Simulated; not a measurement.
# Relaxation around an O vacancy in Li₂Si₂O₅

An O vacancy in Li₂Si₂O₅, a crystal with space group Ccc2: charge state +1, in a supercell of 71 atoms whose total spin moment was set to 1 μB. The atoms were relaxed with PBEsol.

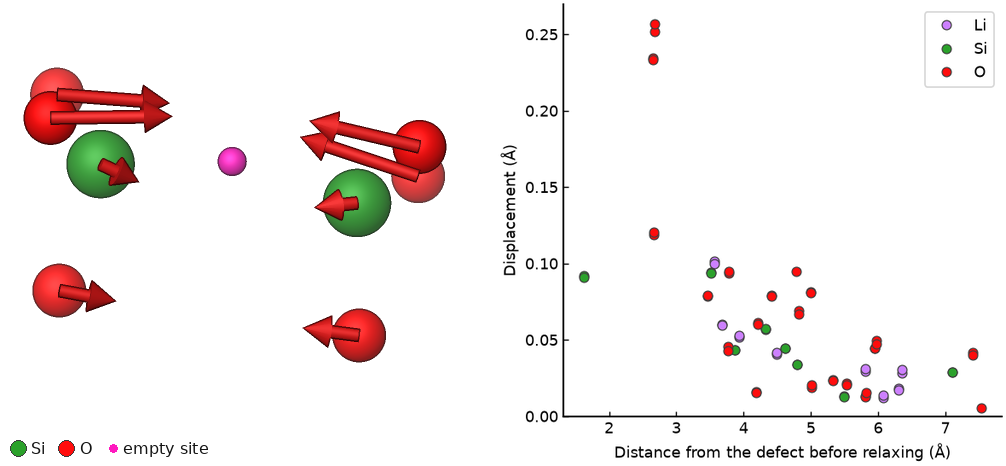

Left: the surroundings of the defect before relaxing, with arrows 6 times as long as the displacements. Right: how far each atom moves.

The nearest neighbours of the empty site are two Si. Their distance from it shrinks from 1.62 to 1.54 Å on average. The largest displacement is 0.26 Å; beyond 3.9 Å, half the shortest distance between a defect and its periodic image, no atom moves by more than 0.10 Å.

Measured cost: 2 min on 4 threads of Arm Neoverse V2, shared host (relaxation of atoms, PBEsol, spin-polarised, Li16Si16O39, 71 atoms, charge +1, k-mesh 1×1×1, cutoff 420 eV).
